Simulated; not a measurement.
Two G0W0 runs on InSe (layers cut from the bulk crystal).

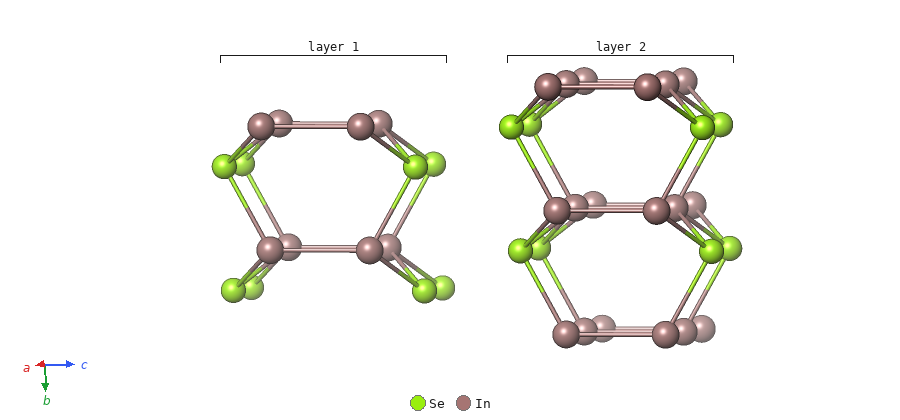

The structure (selenium green, indium brown). 2×2×1 cells are drawn. Some periodic images of atoms are drawn too.

The cell holds 8 atoms: 4 Se and 4 In. Cell: a = 4.033 Å, b = 4.033 Å, c = 50.600 Å, α = 90.0°, β = 90.0°, γ = 120.0°. It derives from InSe. Regions: layer 1, 4 atoms (2 Se and 2 In); layer 2, 4 atoms (2 Se and 2 In). Vacuum lies along c.

```xyz
8
Lattice="4.0333 0.0000 0.0000 -2.0166 3.4929 0.0000 0.0000 0.0000 50.6000" Properties=species:S:1:pos:R:3
Se    0.0000    2.3286   18.4527
In    2.0166    1.1643   19.7435
In    2.0166    1.1643   22.5383
Se    0.0000    2.3286   23.8253
Se    2.0166    1.1643   26.7764
In    0.0000    0.0000   28.0617
In    0.0000    0.0000   30.8564
Se    2.0166    1.1643   32.1473
```

The structure was relaxed with PBE-D3(BJ). The runs that relaxed it are not among those shown. PAW set soft_2, made with PBE.

The first (start PBE, 6×6×1 mesh, 947 empty bands, screening to 70 eV; 1 × NVIDIA H100 80GB HBM3 (shared by 6 runs) with 3 threads of AMD EPYC 7R13 (Zen 3), shared host) gave, on its mesh: starting gap 1.08 eV, G0W0 gap 1.88 eV, mean of 1 + 4πα/V (set by the cell height) 2.68, 86 s.

**Question.** The second changes empty bands from 947 to 379 and screening cutoff (eV) from 70.0 to 38. What does it give?

It gave: starting gap 1.08 eV, G0W0 gap 1.87 eV, mean of 1 + 4πα/V (set by the cell height) 2.72, 48 s. The G0W0 gap moves by −0.01 eV, +0.00 eV from the start and −0.01 eV from the correction. Σc changes by +0.27 eV at the valence top and +0.26 eV at the conduction bottom, and Σx − Vxc between them by +0.00 eV.

Limits: not at the basis limit; coarse mesh for a sheet; no spin-orbit coupling.

[Paths, hosts, dates, memory and timing lines, banners, echoed tables and standing remarks are left out of the program output.]

[Logs are printed without paths, hosts, clocks, repeated set-up lines and the standing remarks that a program may print on its own settings, such as how far it seeks lower states.]

[Runs of the session that timed out or met a known fault of the program may be left out.]

[Cells called generated may have been cut or substituted from an entry of the Crystallography Open Database or the Materials Project.]

[Hosts, paths, dates, database ids (printed as entryN), source tags and the programs' standing remarks are cut or masked in the printed files.]
